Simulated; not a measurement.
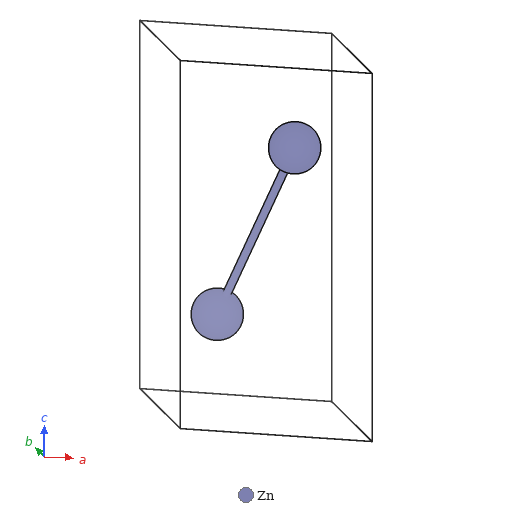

System: Zn, space group P6_3/mmc (No. 194). The picture shows the conventional cell.

The given structure:
```xyz
2
Lattice="2.6700 0.0000 0.0000 -1.3350 2.3123 0.0000 0.0000 0.0000 4.9660" Properties=species:S:1:pos:R:3 pbc="T T T"
Zn    1.3350    0.7708    3.7245
Zn    0.0000    1.5415    1.2415
```

Method: all-electron LAPW DFT, no spin polarisation; energies at scaled volumes of the given cell, shape and fractions fixed, counted from the fit's minimum, third-order Birch-Murnaghan fit. Level: r2SCAN.

k mesh 11×11×6; occupations Fermi–Dirac; smearing width 0.05 eV; potentials all electron LAPW, scalar relativistic; program settings basis error eV/atom 0.001.

What does the calculation give for the energy and pressure against volume? The volume takes the values 14.41, 14.72, 15.02, 15.33, 15.64, 15.94, 16.25 Å³/atom.

A third-order Birch–Murnaghan fit gives V0 = 14.43 Å³/atom, B0 = 90.7 GPa and B′ = 5.1. The energy rises from 0.01 meV/atom at volume 14.41 Å³/atom to 50.93 meV/atom at 16.25 Å³/atom. The pressure falls from 0.14 GPa at volume 14.41 Å³/atom to −7.96 GPa at 16.25 Å³/atom, and changes sign near 14.43 Å³/atom.

```tsv
volume (Å³/atom)	energy (meV/atom)	pressure (GPa)
14.41	0.01	0.14
14.72	1.52	-1.68
15.02	6.31	-3.28
15.33	13.99	-4.69
15.64	24.17	-5.93
15.94	36.57	-7.01
16.25	50.93	-7.96
```

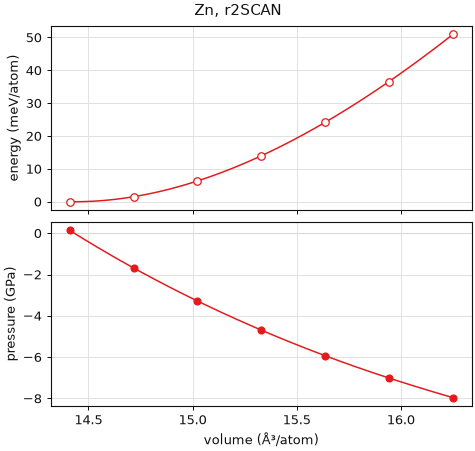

Keep in mind: the fit and the printed pressures don't fully agree, or the minimum lies near the end of the range; shape and atomic fractions are frozen while scaling, which makes layered, chain and framework solids too stiff.

A run of the r2SCAN equation of state behind this (2 atoms in its input) took 3.5 min on one thread of Intel Xeon at 2.5 GHz (Skylake/Cascade Lake). The host was shared, so the time is rough. The program was a development build.
